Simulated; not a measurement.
# LiCl: how the functional changes the phonons

LiCl in the cubic space group Fm3̄m. Each set was computed in Quantum ESPRESSO at the lattice constants that its functional gives at zero pressure. All runs share their settings: phonons from the forces in 3 × 3 × 3 supercells with displaced atoms (a plane-wave cutoff of 612 eV and 6 × 6 × 6 k-points for the unit cell).

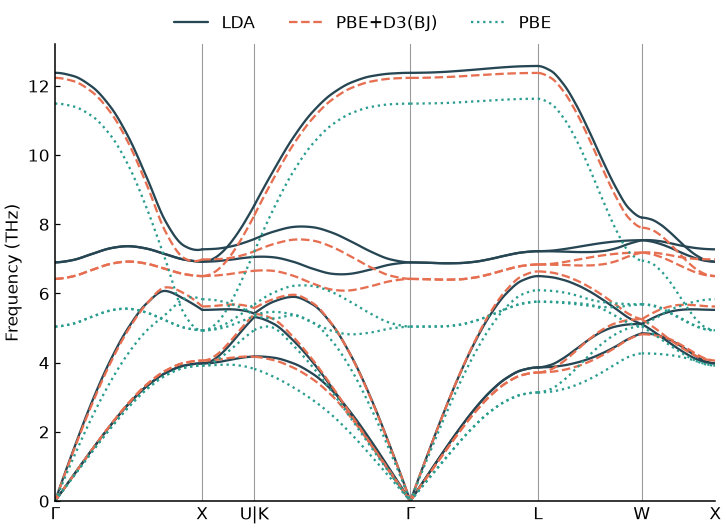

| functional | lattice constants | highest frequency on the path |
| --- | --- | --- |
| LDA | a = 4.964 Å | 12.58 THz |
| PBE+D3(BJ) | a = 5.035 Å | 12.38 THz |
| PBE | a = 5.149 Å | 11.63 THz |

The larger the cell, the lower the top of the spectrum: from LDA to PBE the volume grows by 11.6 % and the highest frequency falls by 7.5 %.

Measured cost of this study's runs, whether or not they are used above (LiCl, cutoff 45 Ry), on shared hosts:

| program | run | level | atoms | k-mesh | supercell | hardware | runs | wall time |
| --- | --- | --- | --- | --- | --- | --- | --- | --- |
| Quantum ESPRESSO's pw.x | SCF | LDA | 2 | 6×6×6 to 8×8×8 | – | 8 MPI ranks of Intel Xeon at 2.70GHz | 2 | 2.7 to 2.9 s each |
| Quantum ESPRESSO's pw.x | cell relaxation | LDA | 2 | 8×8×8 | – | 8 MPI ranks of Intel Xeon at 2.70GHz | 1 | 8.6 s |
| Quantum ESPRESSO's ph.x | phonons by linear response | LDA | 2 | 8×8×8 | – | 8 MPI ranks of Intel Xeon at 2.70GHz | 1 | 23 s |
| Quantum ESPRESSO's pw.x | SCF | LDA | 54 in the unit cell | 2×2×2 | 3×3×3 | 4 MPI ranks of Intel Xeon at 2.70GHz | 2 | 14 to 15 min each |
| Quantum ESPRESSO's pw.x | SCF | PBE+D3(BJ) | 2 | 6×6×6 to 8×8×8 | – | 4 MPI ranks of Arm Neoverse V1 | 2 | 2.2 to 3.1 s each |
| Quantum ESPRESSO's pw.x | cell relaxation | PBE+D3(BJ) | 2 | 8×8×8 | – | 4 MPI ranks of Arm Neoverse V1 | 1 | 14 s |
| Quantum ESPRESSO's d3hess.x | Hessian of the dispersion term | PBE+D3(BJ) | 2 | 8×8×8 | – | 1 thread of Arm Neoverse V1 | 1 | 1.9 s |
| Quantum ESPRESSO's ph.x | phonons by linear response | PBE+D3(BJ) | 2 | 8×8×8 | – | 4 MPI ranks of Arm Neoverse V1 | 1 | 36 s |
| Quantum ESPRESSO's pw.x | SCF | PBE+D3(BJ) | 54 in the unit cell | 2×2×2 | 3×3×3 | 2 MPI ranks of Arm Neoverse V1 | 2 | 21 min each |
| Quantum ESPRESSO's pw.x | SCF | PBE | 2 | 6×6×6 to 8×8×8 | – | 4 MPI ranks of Arm Neoverse V1 | 2 | 2 to 3.5 s each |
| Quantum ESPRESSO's pw.x | cell relaxation | PBE | 2 | 8×8×8 | – | 4 MPI ranks of Arm Neoverse V1 | 1 | 13 s |
| Quantum ESPRESSO's ph.x | phonons by linear response | PBE | 2 | 8×8×8 | – | 4 MPI ranks of Arm Neoverse V1 | 1 | 38 s |
| Quantum ESPRESSO's pw.x | SCF | PBE | 54 in the unit cell | 2×2×2 | 3×3×3 | 2 MPI ranks of Arm Neoverse V1 | 2 | 24 to 26 min each |

Each time is that of one step. Some steps read the files of earlier runs, which need not all be listed here.

[This study's Quantum ESPRESSO runs used version 7.5.]
